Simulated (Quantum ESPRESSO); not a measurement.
# SmCu: which magnetic order is lowest

Wanted: the moments of SmCu and the energy of each order that was tried.

Main program and level: Quantum ESPRESSO 7.5; PBE with U = 4.8 eV on Sm f (atomic projectors); plane waves with SSSP 1.3 efficiency PBE potentials, no spin-orbit coupling.

### Step 1. Set-up

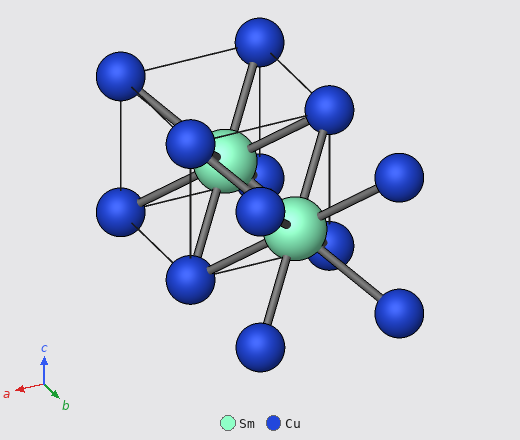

The cell as given, from a free direction (samarium green, copper blue). 1×2×1 cells are drawn. Some periodic images of atoms are drawn too.

The cell comes from Materials Project 2023-11-01, a database of computed structures, and need not be the stable phase.

### Step 2. Run 1, typed as ferro +

The signs are those of the starting moments on the seeded atoms, the atoms that are given a moment.

Input file pw.in:

```
&CONTROL
  calculation = 'scf'
  prefix = 'pwscf'
  outdir = './tmp'
  pseudo_dir = './pseudo'
  disk_io = 'nowf'
/
&SYSTEM
  ibrav = 0
  celldm(1) = 8
  nat = 2
  ntyp = 2
  ecutwfc = 55
  ecutrho = 440
  nbnd = 23
  occupations = 'smearing'
  smearing = 'fd'
  degauss = 0.00734986
  nspin = 2
  starting_magnetization(1) = 0.3125
  starting_magnetization(2) = 0
/
&ELECTRONS
  conv_thr = 4d-09
  electron_maxstep = 150
  mixing_beta = 0.3
/
ATOMIC_SPECIES
Sm    150.3600 Sm.paw.z_16.atompaw.wentzcovitch.v1.2.upf
Cu     63.5460 Cu.paw.z_11.ld1.psl.v1.0.0-low.upf
CELL_PARAMETERS alat
   0.8318516386011    0.0000000000000    0.0000000000000
   0.0000000000000    0.8318516386011    0.0000000000000
   0.0000000000000    0.0000000000000    0.8318516386011
ATOMIC_POSITIONS crystal
Sm      0.5000000000    0.5000000000    0.5000000000
Cu      0.0000000000    0.0000000000    0.0000000000
K_POINTS automatic
8 8 8 0 0 0
HUBBARD {atomic}
U Sm-4f 4.8000
```

Started as:

```bash
> OMP_NUM_THREADS=1 mpirun -n 2 pw.x -nk 2 -in pw.in > pw.out
```

The program printed:

```text
Program PWSCF v.7.5 starts

     file Sm.paw.z_16.atompaw.wentzcovitch.v1.2.upf: wavefunction(s)  6S 0P 5D 0D 4F 0F renormalized
     file Cu.paw.z_11.ld1.psl.v1.0.0-low.upf: wavefunction(s)  4S 3D renormalized
     Message from routine setup:
     using ibrav=0 with symmetry is DISCOURAGED, use correct ibrav instead

     K-points division:     npool     =       2
     Subspace diagonalization in iterative solution of the eigenvalue problem:

     G-vector sticks info
     --------------------
     sticks:   dense  smooth     PW     G-vecs:    dense   smooth      PW
     Sum        1565     777    241                45961    16279    2801

     Using Slab Decomposition

     bravais-lattice index     =            0
     lattice parameter (alat)  =       8.0000  a.u.
     unit-cell volume          =     294.7186 (a.u.)^3
     number of atoms/cell      =            2
     number of atomic types    =            2
     number of electrons       =        27.00
     number of Kohn-Sham states=           23
     kinetic-energy cutoff     =      55.0000  Ry
     charge density cutoff     =     440.0000  Ry
     scf convergence threshold =      4.0E-09
     mixing beta               =       0.3000
     number of iterations used =            8  plain     mixing
     Exchange-correlation= SLA  PW   PBX  PBC
                           (   1   4   3   4   0   0   0)
     Hubbard projectors: atomic
     Hubbard parameters of DFT+U (Dudarev formulation) in eV:
     U(Sm-4f) =  4.8000

     Internal variables: lda_plus_u =T, lda_plus_u_kind = 0

     Internal variables: orbital_resolved =F, hub_pot_fix =F, apply_U = F

     celldm(1)=   8.000000  celldm(2)=   0.000000  celldm(3)=   0.000000
     celldm(4)=   0.000000  celldm(5)=   0.000000  celldm(6)=   0.000000

     crystal axes: (cart. coord. in units of alat)
               a(1) = (   0.831852   0.000000   0.000000 )
               a(2) = (   0.000000   0.831852   0.000000 )
               a(3) = (   0.000000   0.000000   0.831852 )

     reciprocal axes: (cart. coord. in units 2 pi/alat)
               b(1) = (  1.202137  0.000000  0.000000 )
               b(2) = (  0.000000  1.202137  0.000000 )
               b(3) = (  0.000000  0.000000  1.202137 )

     PseudoPot. # 1 for Sm read from file:
     Sm.paw.z_16.atompaw.wentzcovitch.v1.2.upf
     Pseudo is Projector augmented-wave + core cor, Zval = 16.0
     Generated using ATOMPAW code
     Shape of augmentation charge: BESSEL
     Using radial grid of 1107 points,  8 beta functions with:
                l(1) =   0
                l(2) =   0
                l(3) =   1
                l(4) =   1
                l(5) =   2
                l(6) =   2
                l(7) =   3
                l(8) =   3
     Q(r) pseudized with 0 coefficients

     PseudoPot. # 2 for Cu read from file:
     Cu.paw.z_11.ld1.psl.v1.0.0-low.upf
     Pseudo is Projector augmented-wave + core cor, Zval = 11.0
     Generated using &quot;atomic&quot; code by A. Dal Corso  v.6.3MaX
     Shape of augmentation charge: PSQ
     Using radial grid of 1199 points,  6 beta functions with:
                l(1) =   0
                l(2) =   0
                l(3) =   1
                l(4) =   1
                l(5) =   2
                l(6) =   2
     Q(r) pseudized with 0 coefficients

     atomic species   valence    mass     pseudopotential
     Sm               16.00   150.36000     Sm( 1.00)
     Cu               11.00    63.54600     Cu( 1.00)

     Starting magnetic structure
     atomic species   magnetization
     Sm              0.312
     Cu              0.000

     48 Sym. Ops., with inversion, found

   Cartesian axes

     site n.     atom                  positions (alat units)
         1        Sm     tau(   1) = (   0.4159258   0.4159258   0.4159258  )
         2        Cu     tau(   2) = (   0.0000000   0.0000000   0.0000000  )

     number of k points=    35  Fermi-Dirac smearing, width (Ry)=  0.0073
                       cart. coord. in units 2pi/alat
        k(    1) = (   0.0000000   0.0000000   0.0000000), wk =   0.0019531
        k(    2) = (   0.0000000   0.0000000   0.1502672), wk =   0.0117188
        k(    3) = (   0.0000000   0.0000000   0.3005344), wk =   0.0117188
        k(    4) = (   0.0000000   0.0000000   0.4508015), wk =   0.0117188
        k(    5) = (   0.0000000   0.0000000  -0.6010687), wk =   0.0058594
        [... 30 further k-points ...]

     Dense  grid:    45961 G-vectors     FFT dimensions: (  45,  45,  45)

     Smooth grid:    16279 G-vectors     FFT dimensions: (  32,  32,  32)

     Generating pointlists ...
     new r_m :   0.2972 (alat units)  2.3773 (a.u.) for type    1
     new r_m :   0.2972 (alat units)  2.3773 (a.u.) for type    2

     Initial potential from superposition of free atoms

     starting charge      26.9942, renormalised to      27.0000

     STARTING HUBBARD OCCUPATIONS:

     =================== HUBBARD OCCUPATIONS ===================
     ------------------------ ATOM    1 ------------------------
     Tr[ns(  1)] (up, down, total) =   5.00000  0.00000  5.00000
     Atomic magnetic moment for atom   1 =   5.00000
     [... lines left out ...]
     Number of occupied Hubbard levels =    5.0000

     Atomic wfc used for Hubbard projectors are NOT orthogonalized

     Starting wfcs are   41 randomized atomic wfcs
     Checking if some PAW data can be deallocated...

     Self-consistent Calculation

     iteration #  1     ecut=    55.00 Ry     beta= 0.30
     Davidson diagonalization with overlap
     ethr =  1.00E-02,  avg # of iterations =  2.3

     =================== HUBBARD OCCUPATIONS ===================
     ------------------------ ATOM    1 ------------------------
     Tr[ns(  1)] (up, down, total) =   6.98185  0.02648  7.00833
     Atomic magnetic moment for atom   1 =   6.95538
     [... lines left out ...]
     Number of occupied Hubbard levels =    7.0083

     total energy              =    -816.27351309 Ry
     estimated scf accuracy    <       2.56727810 Ry

     total magnetization       =     7.19 Bohr mag/cell
     absolute magnetization    =     7.55 Bohr mag/cell

     iteration #  2     ecut=    55.00 Ry     beta= 0.30
     Davidson diagonalization with overlap
     ethr =  9.51E-03,  avg # of iterations =  2.4

     total energy              =    -815.87743681 Ry
     estimated scf accuracy    <      12.86080175 Ry

     total magnetization       =     2.50 Bohr mag/cell
     absolute magnetization    =     2.50 Bohr mag/cell

     iteration #  3     ecut=    55.00 Ry     beta= 0.30
     Davidson diagonalization with overlap
     ethr =  9.51E-03,  avg # of iterations =  1.7

     total energy              =    -817.22578354 Ry
     estimated scf accuracy    <       1.00029626 Ry

     total magnetization       =     7.04 Bohr mag/cell
     absolute magnetization    =     7.11 Bohr mag/cell

     [... further iterations left out ...]

     iteration # 26     ecut=    55.00 Ry     beta= 0.30
     Davidson diagonalization with overlap
     ethr =  3.73E-09,  avg # of iterations =  2.0

     total energy              =    -817.24727590 Ry
     estimated scf accuracy    <       0.00000006 Ry

     total magnetization       =     6.33 Bohr mag/cell
     absolute magnetization    =     6.36 Bohr mag/cell

     iteration # 27     ecut=    55.00 Ry     beta= 0.30
     Davidson diagonalization with overlap
     ethr =  2.30E-10,  avg # of iterations =  2.5

     total energy              =    -817.24727591 Ry
     estimated scf accuracy    <          4.5E-09 Ry

     total magnetization       =     6.33 Bohr mag/cell
     absolute magnetization    =     6.36 Bohr mag/cell

     iteration # 28     ecut=    55.00 Ry     beta= 0.30
     Davidson diagonalization with overlap
     ethr =  1.65E-11,  avg # of iterations =  4.4

     total energy              =    -817.24727592 Ry
     estimated scf accuracy    <          4.1E-09 Ry

     total magnetization       =     6.33 Bohr mag/cell
     absolute magnetization    =     6.36 Bohr mag/cell

     iteration # 29     ecut=    55.00 Ry     beta= 0.30
     Davidson diagonalization with overlap
     ethr =  1.50E-11,  avg # of iterations =  1.3

     Magnetic moment per site  (integrated on atomic sphere of radius R)
     atom   1 (R=0.297)  charge= 13.8365  magn=  5.8693
     atom   2 (R=0.297)  charge= 10.5880  magn=  0.0748

     End of self-consistent calculation

     =================== HUBBARD OCCUPATIONS ===================
     ------------------------ ATOM    1 ------------------------
     Tr[ns(  1)] (up, down, total) =   5.89954  0.01323  5.91277
     Atomic magnetic moment for atom   1 =   5.88631
     [... lines left out ...]
     Number of occupied Hubbard levels =    5.9128

     [... lines left out ...]
     the Fermi energy is    12.5064 ev

!    total energy              =    -817.24727592 Ry
     total all-electron energy =     -3914.127042 Ry
     estimated scf accuracy    <          8.4E-10 Ry
     smearing contrib. (-TS)   =      -0.01671241 Ry
     internal energy E=F+TS    =    -817.23056351 Ry

     The total energy is F=E-TS. E is the sum of the following terms:
     one-electron contribution =     -86.08584722 Ry
     hartree contribution      =      74.12504004 Ry
     xc contribution           =     -63.62511699 Ry
     ewald contribution        =    -203.15260385 Ry
     Hubbard energy            =       0.16569576 Ry
     one-center paw contrib.   =    -538.65773125 Ry

     total magnetization       =     6.33 Bohr mag/cell
     absolute magnetization    =     6.36 Bohr mag/cell

     convergence has been achieved in  29 iterations

=------------------------------------------------------------------------------=
   JOB DONE.
=------------------------------------------------------------------------------=
```

Run time: 2 min. Hardware: 2 MPI ranks of Arm Neoverse V1, shared host; peak memory 0.62 GiB; 4.1 min of CPU time.

Spin moment in the atom's sphere by atom:

```tsv
atom	spin moment in the atom's sphere (μB)
Sm1	5.87
Cu2	0.07
```

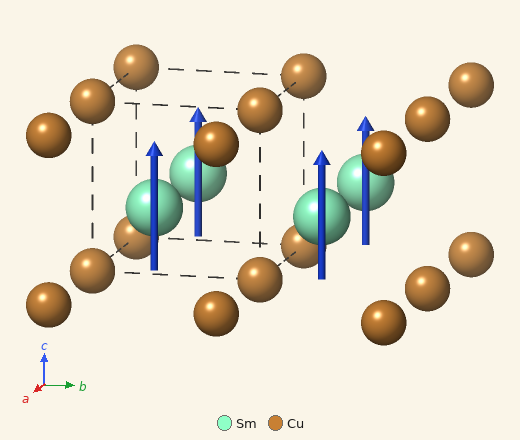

Spin moment in the atom's sphere as arrows, the longest 5.87 μB. Up and down stand for the sign. Arrows give size and sign along the axis of quantisation, drawn up and down the page. 2×2×1 cells are drawn. Some periodic images of atoms are drawn too.

Read from the output:

```yaml
smearing_term_ts: 0.2274 eV
magnetization: 6.329 μB
absolute_magnetization: 6.361 μB
final_state: ferromagnetic
```

### Step 3. Run 2, typed as antiferro q=(0,1/2,1/2) +−

The cell is doubled to 4 atoms to hold this order. The wavevector q is in fractions of the reciprocal vectors of the crystal's primitive cell, as the cells of these inputs are built from it; moments change sign between cells as cos(2π q·R).

Input file pw.in:

```
&CONTROL
  calculation = 'scf'
  prefix = 'pwscf'
  outdir = './tmp'
  pseudo_dir = './pseudo'
  disk_io = 'nowf'
/
&SYSTEM
  ibrav = 0
  celldm(1) = 8
  nat = 4
  ntyp = 3
  ecutwfc = 55
  ecutrho = 440
  nbnd = 36
  occupations = 'smearing'
  smearing = 'fd'
  degauss = 0.00734986
  nspin = 2
  starting_magnetization(1) = 0.3125
  starting_magnetization(2) = -0.3125
  starting_magnetization(3) = 0
/
&ELECTRONS
  conv_thr = 8d-09
  electron_maxstep = 150
  mixing_beta = 0.3
/
ATOMIC_SPECIES
Sm1   150.3600 Sm.paw.z_16.atompaw.wentzcovitch.v1.2.upf
Sm2   150.3600 Sm.paw.z_16.atompaw.wentzcovitch.v1.2.upf
Cu     63.5460 Cu.paw.z_11.ld1.psl.v1.0.0-low.upf
CELL_PARAMETERS alat
   0.8318516386011    0.0000000000000    0.0000000000000
   0.0000000000000    1.6637032772021    0.0000000000000
   0.0000000000000    0.8318516386011    0.8318516386011
ATOMIC_POSITIONS crystal
Sm1     0.5000000000    0.0000000000    0.5000000000
Sm2     0.5000000000    0.5000000000    0.5000000000
Cu      0.0000000000    0.0000000000    0.0000000000
Cu      0.0000000000    0.5000000000    0.0000000000
K_POINTS automatic
8 4 8 0 0 0
HUBBARD {atomic}
U Sm1-4f 4.8000
U Sm2-4f 4.8000
```

The program printed:

```text
     [... lines left out ...]
Program PWSCF v.7.5 starts
     [... lines left out ...]
     number of atoms/cell      =            4
     [... lines left out ...]
     number of electrons       =        54.00
     number of Kohn-Sham states=           36
     kinetic-energy cutoff     =      55.0000  Ry
     charge density cutoff     =     440.0000  Ry
     scf convergence threshold =      8.0E-09
     [... lines left out ...]
     16 Sym. Ops., with inversion, found ( 8 have fractional translation)
     [... lines left out ...]
     number of k points=    45  Fermi-Dirac smearing, width (Ry)=  0.0073
     [... lines left out ...]
     iteration #104     ecut=    55.00 Ry     beta= 0.30
     [... lines left out ...]
[key lines of the parts left out:]
total energy              =   -1634.51863734 Ry
total magnetization       =     0.02 Bohr mag/cell
```

Wall time 28 min (2 MPI ranks); peak memory 1.3 GiB.

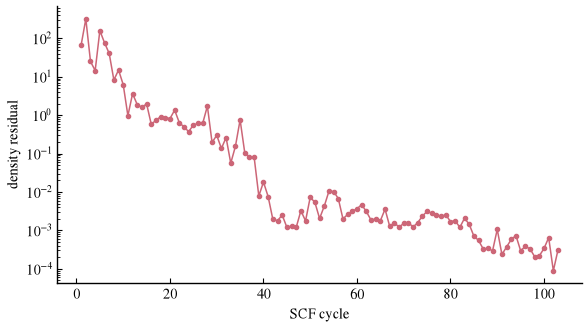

Residual by cycle in this run.

The run was cut off at its time limit.

After 103 cycles the residual stands at 3.1e-4.

### Step 4. Run 3, typed as antiferro q=(0,0,1/2) +−

This order needs a doubled cell of 4 atoms.

Edit pw.in of step 3 so:

```diff
@@ -34,11 +34,11 @@
    0.8318516386011    0.0000000000000    0.0000000000000
-   0.0000000000000    1.6637032772021    0.0000000000000
-   0.0000000000000    0.8318516386011    0.8318516386011
+   0.0000000000000    0.8318516386011    0.0000000000000
+   0.0000000000000    0.0000000000000    1.6637032772021
 ATOMIC_POSITIONS crystal
-Sm1     0.5000000000    0.0000000000    0.5000000000
-Sm2     0.5000000000    0.5000000000    0.5000000000
+Sm1     0.5000000000    0.5000000000    0.2500000000
+Sm2     0.5000000000    0.5000000000    0.7500000000
 Cu      0.0000000000    0.0000000000    0.0000000000
-Cu      0.0000000000    0.5000000000    0.0000000000
+Cu      0.0000000000    0.0000000000    0.5000000000
 K_POINTS automatic
-8 4 8 0 0 0
+8 8 4 0 0 0
 HUBBARD {atomic}
```

The program printed:

```text
     [... lines left out ...]
Program PWSCF v.7.5 starts
     [... lines left out ...]
     number of atoms/cell      =            4
     [... lines left out ...]
     number of electrons       =        54.00
     number of Kohn-Sham states=           36
     kinetic-energy cutoff     =      55.0000  Ry
     charge density cutoff     =     440.0000  Ry
     scf convergence threshold =      8.0E-09
     [... lines left out ...]
     16 Sym. Ops., with inversion, found ( 8 have fractional translation)
     [... lines left out ...]
     number of k points=    45  Fermi-Dirac smearing, width (Ry)=  0.0073
     [... lines left out ...]
     iteration # 58     ecut=    55.00 Ry     beta= 0.30
     [... lines left out ...]
     Magnetic moment per site  (integrated on atomic sphere of radius R)
     atom   1 (R=0.297)  charge= 13.7387  magn=  5.6100
     atom   2 (R=0.297)  charge= 13.7387  magn= -5.6100
     atom   3 (R=0.297)  charge= 10.6032  magn= -0.0000
     atom   4 (R=0.297)  charge= 10.6032  magn= -0.0000
     [... lines left out ...]
     Tr[ns(  1)] (up, down, total) =   5.64554  0.01733  5.66287
     [... lines left out ...]
     Tr[ns(  2)] (up, down, total) =   0.01733  5.64556  5.66289
     [... lines left out ...]
     the Fermi energy is    12.5652 ev
!    total energy              =   -1634.58202853 Ry
     [... lines left out ...]
     estimated scf accuracy    <          3.9E-10 Ry
     smearing contrib. (-TS)   =      -0.02450888 Ry
     [... lines left out ...]
     total magnetization       =    -0.00 Bohr mag/cell
     absolute magnetization    =    11.78 Bohr mag/cell
     convergence has been achieved in  58 iterations
```

The job ended after 14 min (2 MPI ranks; peak memory 1.3 GiB).

Spin moment in the atom's sphere by atom:

```tsv
atom	spin moment in the atom's sphere (μB)
Sm1	5.61
Sm2	-5.61
Cu3	0.00
Cu4	0.00
```

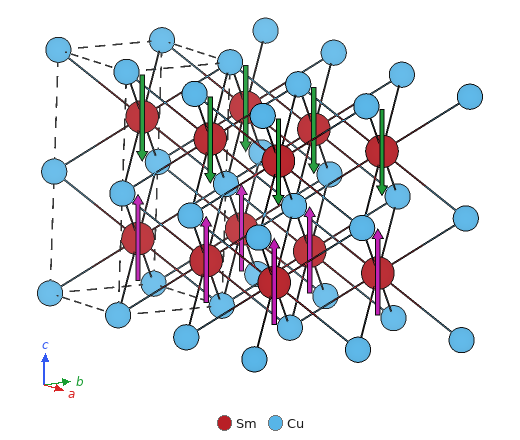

Spin moment in the atom's sphere as arrows, the longest 5.61 μB. Up and down stand for the sign. Arrows give size and sign along the axis of quantisation, drawn up and down the page. The two directions have two colours. 3×2×1 cells are drawn. Some periodic images of atoms are drawn too.

Read from the output:

- smearing term TS: 0.3335 eV
- magnetization: 0 μB
- absolute magnetization: 11.78 μB
- final state: antiferromagnetic

[end of part 1 of 2]

[Logs and program files are shortened in this print: banners, set-up blocks, solver, clock and traceback lines can be left out without a mark of their own.]

[Logs are printed without paths, hosts, clocks, repeated set-up lines and the standing remarks that a program may print on its own settings, such as how far it seeks lower states.]

[Hosts, paths, dates, database ids (printed as entryN), source tags and the programs' standing remarks are cut or masked in the printed files.]

[Where a cell is said to come from a database of computed structures, the database is the Materials Project.]
